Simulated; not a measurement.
# SrAl2S4 (Cccm): Sr_i (6-fold void), q = +1, part 2 of 2

Aim: the structure, spin and electronic states of Sr_i (6-fold void) in SrAl2S4 (Cccm) with charge +1. The model is a cell of 56 host atoms with 1 Sr put in.

Plane-wave PAW DFT, PBEsol; relaxation and single points of a defect supercell at fixed charge in a uniform background.

So far: Starting point; Relaxing the atoms, PBEsol.

## (2) Relaxing the atoms, PBEsol (continued)

Level of this step: plane-wave PAW DFT, PBEsol; relaxation of all atoms of a defect supercell at fixed charge in a uniform background.

Relaxation path:

| step | energy less that of the first step (eV) | largest force component (eV/Å) |
| --- | --- | --- |
| 1 | 0.0000 | 2.5358 |
| 2 | -1.2234 | 1.1687 |
| 3 | -1.8471 | 0.6888 |
| 4 | -1.9551 | 0.3911 |
| 5 | -2.0152 | 0.0408 |
| 6 | -2.0152 | 0.0415 |
| 7 | -1.9474 | 0.2281 |
| 8 | -2.0175 | 0.0666 |
| 9 | -2.0182 | 0.0278 |
| 10 | -2.0183 | 0.0062 |

Relaxation step 7 was tried and not accepted.

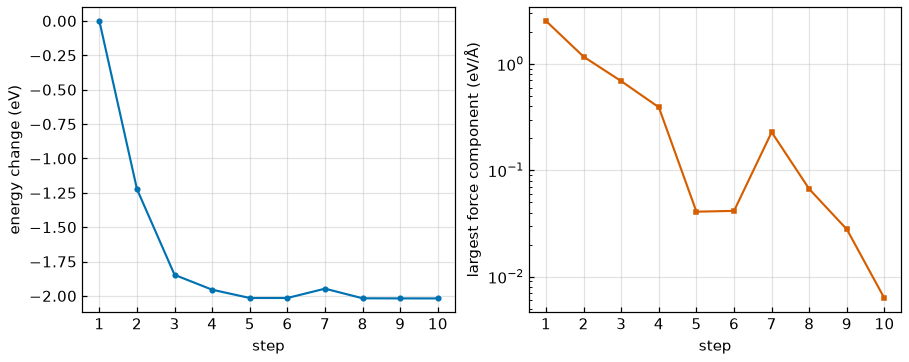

Energy and largest force along the relaxation.

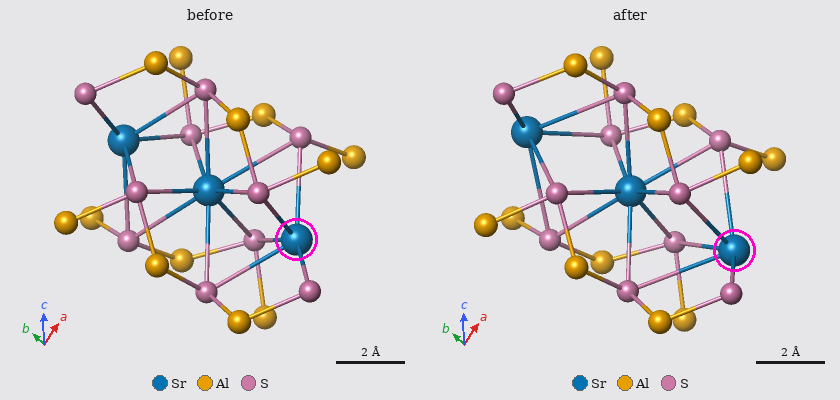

Before and after: the atoms that start within 5 Å of the centre. Sr2, which moves most, is ringed if it is among them.

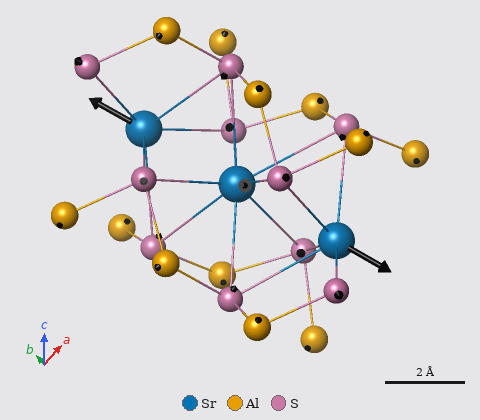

Displacements in the relaxation from the typed sites near the centre, exaggerated, the mean shift taken out; the longest in the cell stands for 0.58 Å.

The atoms that moved most (Å, from the sites as typed, ahead of the random displacement, the mean shift of all atoms taken out):

```csv
atom,dx,dy,dz,length
Sr2,-0.582,0.003,0.001,0.582
Sr3,0.580,-0.008,-0.008,0.581
Sr57,0.000,0.003,0.285,0.285
S31,0.061,0.010,-0.090,0.109
S26,-0.056,-0.010,-0.087,0.104
S47,0.037,-0.091,-0.011,0.099
S39,-0.052,0.014,0.082,0.098
S34,-0.018,-0.015,-0.093,0.096
```

The largest force component ends at 0.0062 eV/Å, within the tolerance of 0.02 eV/Å. The energy fell by 2.02 eV, counted from the randomly displaced start.

Neighbours of Sr57 at the end:

| atom | distance (Å) |
| --- | --- |
| S45 | 3.059 |
| S42 | 3.065 |
| S46 | 3.066 |
| S44 | 3.071 |
| S30 | 3.107 |
| S38 | 3.113 |
| S27 | 3.116 |
| S34 | 3.118 |

## (3) Levels and charges at this geometry

Defect states can disperse in a cell of this size, so the energy is taken again at a 2×2×2 shifted mesh, on the relaxed structure. This run also reports how far each state near the gap is spread, and the spin density at the nuclei.

The sampling is now a 2×2×2 shifted mesh.

Contents of qp1_M1.point/input.yaml:

```yaml
crystal:
  checkpoint: "../qp1_M1.relax.run"
  host: checkpoint
total_charge: 1
basis:
  ecutwfc: 420
  xc_grid: 2
hamiltonian:
  xc: pbesol
kpoints:
  mp_grid: { grid: [2, 2, 2], shift: [0.5, 0.5, 0.5] }
magnetization:
  spin_polarized: true
  initial_magnetization: 1
  spin_locking: { lock_magnetization: hard }
scf:
  occupations: { method: fermi_dirac, width: 0.01 }
  max_iter: 60
output:
  forces: true
  eigenvalues: true
  charged_corrections:
    epsilon: [5.15, 4.65, 4.64]
    static_epsilon: [9.32, 8.46, 7.92]
    defect_position: [0.110877, 0.110877, 0.889123]
  eigenstates: { localisation: true }
  populations: true
  efg: {}
checkpoint:
  read: "../qp1_M1.relax.run"
  write: "../qp1_M1.point.run"
  compress: false
  write_wavefunctions: false
  write_every: 100000
```

The run is started by

```console
$ dft run input.yaml --threads 4 --pin off --max-ram 7536MiB --backend cpu --events-out ev --progress --plain --runs-dir out
```

Numbers of over 12 decimals in the logs are rounded to 6 here.

Log:

```text
[...]
crystal.checkpoint: the structure is that of <dir>, a `relax` run, at its step 10: its result, under pbesol at a charge of 1 e; 57 atoms read, 0 with a starting moment; crystal.structure_sha256 for this input is
Sr: output.efg is read without spin–orbit coupling, which moves field gradients at and beside such atoms by some per cent and up to a factor of two; PAW files take it under magnetization.noncollinear and magnetization.spin_orbit
[...]
Crystal: 57 atoms, lattice volume = 1277.713 Å³
Basis set: ecut = 420 eV, 24919 PW (Γ), exchange–correlation on 200×162×160 points (8 copies of the dense FFT grid, shifted against one another)
Bands: 222, of which v1, the nominal top of the filled ones, is band 165 counted from 1 (164 counted from 0)
Symmetry: 1 space group operations
[...]
k-points: 4 of 8 (time reversal used)
[...]
Stability of the state it starts from, as read at its close in the collinear treatment: not read negative (Ritz values of 1 − χ₀K, real part plus size of imaginary part, from 1.1 to 1.9, by its mixing steps under no symmetry); [...]
Starting moments: Σ|m| = 1 μB on 57 of 57 sites; this step starts from the density that it was given
[...]
iter 1 solved again at ethr=6.81e-7 eV; its pass at ethr=3.10e-3 eV (dr2=2.24e-3 eV) is discarded
SCF iter   1: F=—  HF=-68229.432071 eV  |F-HF|=—  |Δ(HF+E_count)|=         —  Δρ=2.64e-4 (↑2.64e-4 ↓1.12e-4)  dr2=4.21e-3  dr2_m=1.77e-4  M=1.000 μB ∫|m|=1.076 μB  β_m=0.30  ethr=6.81e-7  ⟨swp⟩=9.0  Hψ=16132  notcnv=0
eigensolver tolerance schedule calibrated: the retry pair's looser diagonalisation under-reported the residual by θ = 0.47 (0.13/decade); [...]
[...]
SCF iter   2: F=—  HF=-68229.431747 eV  |F-HF|=—  |Δ(HF+E_count)|=   3.25e-4  Δρ=1.84e-4 (↑1.84e-4 ↓7.59e-5)  dr2=1.68e-3  dr2_m=8.71e-5  M=1.000 μB ∫|m|=1.075 μB  β_m=0.57  ethr=6.81e-7  ⟨swp⟩=1.6  Hψ=1781  notcnv=0
[...]
SCF iter   7: F=-68229.432631 eV  HF=-68229.432631 eV  |F-HF|=9.17e-9  |Δ(HF+E_count)|=   5.94e-8  Δρ=2.29e-7 (↑2.29e-7 ↓2.12e-7)  dr2=5.60e-9  dr2_m=5.21e-11  M=1.000 μB ∫|m|=1.074 μB  ethr=8.64e-12  ⟨swp⟩=4.1  Hψ=4884  notcnv=0
SCF 1 converged in 7 iterations: F = -68229.432631 eV  dr2 = 5.60e-9
[...]
SCF converged after 7 iterations
[...]
Magnetization: 1.0000 μB (165.0000 up, 164.0000 down)
Absolute magnetization: 1.0730 μB (∫|ρ↑−ρ↓|, with the PAW one-centre terms)
[...]
Per-site moments (μB) at R_I (Å): [(0.00173007, 1.256467), (0.066406, 1.218522), (0.066674, 1.220073), [... 54 left out ...]
Free energy (F): -68229.432631 eV
[...]
Internal energy: -68229.432631 eV  (E = F + TS)
E sigma→0 (E₀):  -68229.432631 eV
Fermi energy:    8.344985 (↑ 8.410069, ↓ 6.590068) eV
[...]
--- Forces (eV/Å), atoms counted from 1 ---
  atom   1  Sr    -0.00017492    -0.00122083     0.00173635
  atom   2  Sr     0.02422344    -0.00774610    -0.01633868
  [... 13 atoms left out ...]
  atom  16  Al    -0.00132319     0.02107072     0.01270408
  [... 10 atoms left out ...]
  atom  27  S      0.01522320     0.00717262    -0.01485318
  [... 2 atoms left out ...]
  atom  30  S     -0.02775429     0.00418814    -0.02889320
  [... 3 atoms left out ...]
  atom  34  S      0.02824680    -0.00031532     0.02101238
  [... 3 atoms left out ...]
  atom  38  S     -0.01019259     0.00362367     0.02371338
  [... 3 atoms left out ...]
  atom  42  S     -0.01188603     0.02267291     0.01272772
  [... 1 atom left out ...]
  atom  44  S     -0.03000011    -0.01011500     0.01022005
  atom  45  S      0.01933915     0.02619017     0.00551923
  atom  46  S      0.00187860    -0.00714658     0.00717151
  [... 10 atoms left out ...]
  atom  57  Sr     0.00072862    -0.01275349     0.00966695
  max |Σ_I F_I| component: 3.19e-6 eV/Å
--- PAW observables at the nuclei: V_zz in 10²¹ V/m², potentials from the cell's mean, atoms counted from 1 ---
  [... 30 lines on atoms farther from the defect left out ...]
  atom  16  Al V_zz =    -1.165792   η = 0.3295   by run symmetry: allowed
            electrostatic potential = -1226.864712 V   contact ρ = 10041.390634 e/Å³   contact ρ_s (e/Å³): all electrons +0.047961, valence +0.049052
  [... 20 lines on atoms farther from the defect left out ...]
  atom  27  S  V_zz =    -4.537081   η = 0.7295   by run symmetry: allowed
[...]
atom  30  S  V_zz =    -4.550941   η = 0.7047   by run symmetry: allowed
[...]
atom  34  S  V_zz =    -4.551153   η = 0.7382   by run symmetry: allowed
[...]
atom  38  S  V_zz =    -4.542828   η = 0.7326   by run symmetry: allowed
[...]
atom  42  S  V_zz =    -4.641958   η = 0.6284   by run symmetry: allowed
[...]
atom  44  S  V_zz =    -4.621206   η = 0.6461   by run symmetry: allowed
[...]
atom  45  S  V_zz =    -4.627295   η = 0.6528   by run symmetry: allowed
[...]
atom  46  S  V_zz =    -4.599174   η = 0.6616   by run symmetry: allowed
[...]
atom  57  Sr V_zz =    +2.514920   η = 0.6595   by run symmetry: allowed
[...]
F Makov-Payne    = n/a  (the rows are of the electrons' constant alone; dft place-levels tells what screens the charge)
[...]
--- Band table (eV; the first three rows and the last of 8) ---
[...]
[... further k-points left out ...]
--- Löwdin populations: 57 sites ---
  site symbol       q [e]    m [muB]
     0     Sr      8.3213     0.0026
     1     Sr      8.4182     0.1142
  [... 13 atoms left out ...]
    15     Al      2.4897     0.0152
  [... 10 atoms left out ...]
    26      S      6.5856    -0.0002
  [... 2 atoms left out ...]
    29      S      6.5848    -0.0003
  [... 3 atoms left out ...]
    33      S      6.5856    -0.0001
  [... 3 atoms left out ...]
    37      S      6.5848    -0.0001
  [... 3 atoms left out ...]
    41      S      6.5863     0.0001
  [... 1 atom left out ...]
    43      S      6.5854     0.0001
    44      S      6.5865     0.0001
    45      S      6.5856     0.0001
  [... 10 atoms left out ...]
    56     Sr      8.3835     0.0650
  spilling = 0.013677 (of n_electrons = 329.000000)
```

Wall time 2.9 min (4 threads of Arm Neoverse V1, shared host); peak memory 5.5 GiB.

In the SCF lines HF is the Harris–Foulkes energy and dr2 the Hartree energy of the density residual, in eV; the loop may stop once dr2 is under the threshold and the program's other checks hold. Hψ counts applications of the Hamiltonian.

Under PBEsol at a 2×2×2 shifted mesh the largest force component on this structure is 0.04 eV/Å.

From eigenstates.tsv, first k-point; energies on the run's zero. The participation number counts the atoms that a state is spread over, of 57; bands count from 0.

| spin | band | energy (eV) | occupation | participation | largest share on | share |
| --- | --- | --- | --- | --- | --- | --- |
| down | 158 | 4.288 | 1.00 | 21.0 | S49 | 0.12 |
| down | 159 | 4.477 | 1.00 | 37.0 | S53 | 0.04 |
| down | 160 | 4.536 | 1.00 | 35.6 | S36 | 0.05 |
| down | 161 | 4.575 | 1.00 | 34.3 | S50 | 0.05 |
| down | 162 | 4.595 | 1.00 | 36.4 | S54 | 0.05 |
| down | 163 | 4.613 | 1.00 | 37.7 | S29 | 0.04 |
| down | 164 | 8.537 | 0.00 | 19.1 | Sr57 | 0.13 |
| down | 165 | 8.731 | 0.00 | 42.3 | Sr6 | 0.06 |
| down | 166 | 8.832 | 0.00 | 47.5 | Al22 | 0.04 |
| down | 167 | 8.868 | 0.00 | 51.2 | Sr5 | 0.03 |
| down | 168 | 8.897 | 0.00 | 49.0 | Sr8 | 0.04 |
| up | 159 | 4.474 | 1.00 | 37.0 | S53 | 0.04 |
| up | 160 | 4.532 | 1.00 | 35.6 | S36 | 0.05 |
| up | 161 | 4.572 | 1.00 | 33.8 | S50 | 0.05 |
| up | 162 | 4.592 | 1.00 | 36.1 | S54 | 0.05 |
| up | 163 | 4.609 | 1.00 | 37.7 | S29 | 0.04 |
| up | 164 | 8.028 | 1.00 | 10.0 | Sr57 | 0.19 |
| up | 165 | 8.707 | 0.00 | 42.4 | Sr7 | 0.06 |
| up | 166 | 8.795 | 0.00 | 40.9 | Sr3 | 0.06 |
| up | 167 | 8.832 | 0.00 | 49.5 | Al18 | 0.03 |
| up | 168 | 8.865 | 0.00 | 52.4 | Al10 | 0.03 |
| up | 169 | 8.914 | 0.00 | 45.9 | Sr8 | 0.04 |

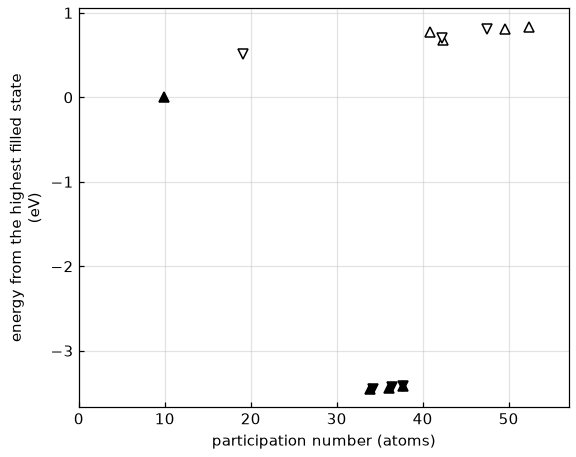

States next to the filling edge at the first k-point: energy against spread. Filled marks are occupied, open marks empty; triangles up and down are the spins.

Under PBEsol at the first k-point of a 2×2×2 shifted mesh, the highest filled state is spin up, spread over 10 of 57 atoms, and the lowest empty one, 0.51 eV above it, is spin down, spread over 19 of 57 atoms.

Löwdin populations of the atoms near the centre, and their excess over far atoms of the same element, which can also hold differences between inequivalent host sites (the log counts sites from 0):

| atom | distance from the centre (Å) | electrons | excess |
| --- | --- | --- | --- |
| Sr57 | 0.29 | 8.383 | 0.065 |
| S30 | 2.88 | 6.585 | 0.027 |
| S27 | 2.88 | 6.586 | 0.028 |
| S46 | 2.99 | 6.586 | 0.028 |
| S45 | 2.99 | 6.587 | 0.029 |
| S44 | 3.16 | 6.585 | 0.028 |
| S42 | 3.17 | 6.586 | 0.029 |
| S38 | 3.36 | 6.585 | 0.027 |

The largest moments in the atoms' spheres: Sr57 0.12, Sr3 0.07, Sr2 0.07, Al22 0.00, Al9 0.00, Al16 0.00 μB.

Contact couplings A = (2/3) μ0 ge μB gN μN ρs / (2S h), for each element's most abundant magnetic isotope:

```csv
atom,isotope,distance from the centre (Å),contact spin density (e/Å³),A (MHz)
Sr2,87Sr,3.56,2.71,-78.0
Sr3,87Sr,3.55,2.71,-77.9
Sr57,87Sr,0.29,1.81,-52.1
Al9,27Al,3.45,0.0494,8.5
Al16,27Al,3.43,0.0480,8.3
Al19,27Al,7.07,0.0473,8.2
Al18,27Al,3.87,0.0472,8.2
Al12,27Al,6.85,0.0466,8.0
Al22,27Al,3.86,0.0465,8.0
Al23,27Al,7.07,0.0441,7.6
```

From the caveats of place-levels on the PBEsol run of this state at a 2×2×2 shifted mesh, each cut to its opening words:

- charge +1 (1 μB): how wide its charge is, is not read beside other atoms or cores, and a band state would take no correction
- charge +1 (1 μB): its displacements don't fall off away from the defect: farther atoms stand 0.072 Å off the host's places

## (4) Outcome

```yaml
charge: +1
total_moment: 1.00 μB, locked in the input
energy_gained_in_the_first_finished_relaxation_of_this_state_as_set_up: 2.02 eV, from the start as set up
largest_displacement_from_the_places_given_at_the_start: 0.58 Å
neighbours_of_sr57: S 3.06, S 3.06, S 3.07, S 3.07, S 3.11, S 3.11, S 3.12, S 3.12 Å
correction_by_place_levels_image_charge_and_alignment_pbesol: 0.51 eV
highest_filled_state_at_the_first_k_point: spin up, spread over 10 of 57 atoms
lowest_empty_state_at_the_first_k_point: 0.51 eV above it, spin down, spread over 19 of 57 atoms
largest_contact_hyperfine_coupling: -78 MHz (87Sr, Sr2)
```

At charge +1 the cell relaxes by 2.02 eV from its start (a figure that depends in part on that start) in its first finished relaxation; after the last one (PBEsol) atoms stand up to 0.58 Å from the places given at the start; at the first k-point the highest filled state is spread over 10 of 57 atoms and the lowest empty one lies 0.51 eV above it. place-levels (PBEsol) holds charge +1 at 1 μB, and puts (+2/+1) at 2.71 eV and (+1/0) at 3.61 eV above the valence top, with a gap of 3.80 eV. The energy fell by 2.018 eV from the randomly displaced start; against the sites as typed, Sr2 ends farthest off, by 0.58 Å, once the mean shift is taken out. Against a neutral run at the same places, place-levels reads the difference in charge as wide (4.45 Å where it is widest against the cell, wide from 1.60 Å); the carrier so read can be that of either run. Limits: PBEsol makes the gap too small and tends to spread out bound carriers.

[Logs are printed without paths, hosts, clocks, repeated set-up lines and the standing remarks that a program may print on its own settings, such as how far it seeks lower states.]

[Hosts, paths, dates, database ids (printed as entryN), source tags and the programs' standing remarks are cut or masked in the printed files.]

[A defect's name tells the site on which it was built; relaxed atoms can leave that site.]

[For some hosts the program warned that the k-mesh of the response run may be too coarse for force constants and the static dielectric constant; such warnings are not shown here.]
